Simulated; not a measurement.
**CoP: from a guess to a relaxed structure**

The task: take a trial cell of CoP to zero force and stress.

Method: DFT PBE, scalar-relativistic, plane waves, PAW.

## (1) The starting structure

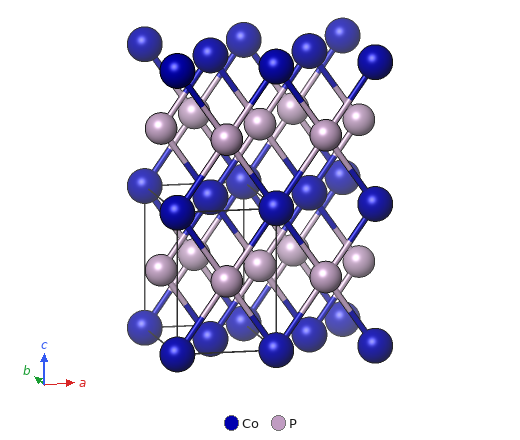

Start, viewed slightly off an axis; cobalt blue, phosphorus pink. 2×1×2 cells are drawn. Atoms on the faces are drawn again on the opposite ones. The cell drawn here is the conventional one.

Structure file:

```
CELL_PARAMETERS angstrom
1.55087 -2.20137 0.00000
1.55087 2.20137 0.00000
0.00000 0.00000 4.40949
ATOMIC_POSITIONS crystal
Co 0.00000 0.00000 0.00000
P 0.50000 0.50000 0.50000
```

A structure generator made this guess: species swapped into a database cell of NbRe (Cmmm, No. 65), with Co on the Nb sites and P on the Re sites. Its size is a rough estimate.

## (2) A first look at the guess

input.yaml reads:

```yaml
crystal:
  lattice:
    - [1.55086802, -2.20137478, 0.0]
    - [1.55086802, 2.20137478, 0.0]
    - [0.0, 0.0, 4.40949372]
  atoms:
    - { symbol: Co, position: [0.0, 0.0, 0.0], spin: 3.0 }
    - { symbol: P, position: [0.5, 0.5, 0.5] }
basis:
  ecutwfc: 420
kpoints:
  mp_grid: { grid: [6, 6, 4] }
hamiltonian:
  xc: pbe
scf:
  occupations: { method: gaussian, width: 0.1 }
  lower_state_search: "off"
output:
  forces: true
  stress: true
  eigenvalues: true
  populations: true
magnetization:
  spin_polarized: true
```

Run with:

```console
$ dft run input.yaml --threads 1 --pin off --max-ram 2048MiB --backend cpu --events-out ev --progress --plain --runs-dir out
```

Standard output (excerpt; [...] marks lines left out):

```text
Warning: RAYON_NUM_THREADS=1 ignored (pool sized by the plan → 1); use --threads N
[...]
Pseudopotentials: kind: paw
Pseudopotential: Co, paw, valence charge 17, recommended cutoff 420 eV (normal), Co.paw
Pseudopotential: P, paw, valence charge 5, recommended cutoff 420 eV (normal), P.paw
Functional definition: PBE
[...]
Crystal: 2 atoms, lattice volume = 30.108 Å³
Basis set: ecut = 420 eV, 609 PW (Γ), exchange–correlation on 36×36×60 points (8 copies of the dense FFT grid, shifted against one another)
Bands: 17, of which v1, the nominal top of the filled ones, is band 11 counted from 1 (10 counted from 0)
Symmetry: 8 space group operations
Space group: Cmmm (ITA 65), of the structure as read, at distance tolerance 3.1e-5 Å
[...]
Fermi energy:    11.761765 eV
[...]
--- Forces (eV/Å), atoms counted from 1 ---
  atom   1  Co     0.00000000    -0.00000000     0.00000000
  atom   2  P      0.00000000    -0.00000000     0.00000000
[...]
--- Stress (GPa, compression-positive) ---
      -15.967833      -0.000000      -0.000000
       -0.000000     -15.239326       0.000000
       -0.000000       0.000000     -25.966183
  P = ⅓ Tr σ = -19.0578 GPa (-190.578 kbar)
--- Band table (eV; the first three rows and the last of 78) ---
  k-point 0 ↑: bands = ["-84.0832", "-47.4244", "-47.3390", "-47.2686", "-2.1841", "6.9217", "7.5618", "9.0638", "9.8326", "10.0905", "10.0916", "11.2335", "15.8701", "17.4802", "20.9399", "22.8955", "25.8028"]
[...]
--- Löwdin populations: 2 sites ---
  site symbol       q [e]    m [muB]
     0     Co     16.5493     1.6380
     1      P      5.1880    -0.0102
  spilling = 0.011941 (of n_electrons = 22.000000)
```

It took 6 s on 1 thread of Arm Neoverse V1, shared host; peak memory 0.29 GiB.

By site:

| atom | moment in the atom's sphere (μB) | Löwdin electrons |
| --- | --- | --- |
| Co1 | 1.67 | 16.55 |
| P2 | -0.02 | 5.19 |

The Löwdin counts miss 0.26 of the 22 electrons, which the atomic orbitals do not span, so they are no charges.

The probe gives pressure -19.1 GPa, largest force 0.00 eV/Å, gap on this mesh none (metal). A guess like this is first relaxed loosely on the coarse mesh.

(Continued in part 2 of 3.)
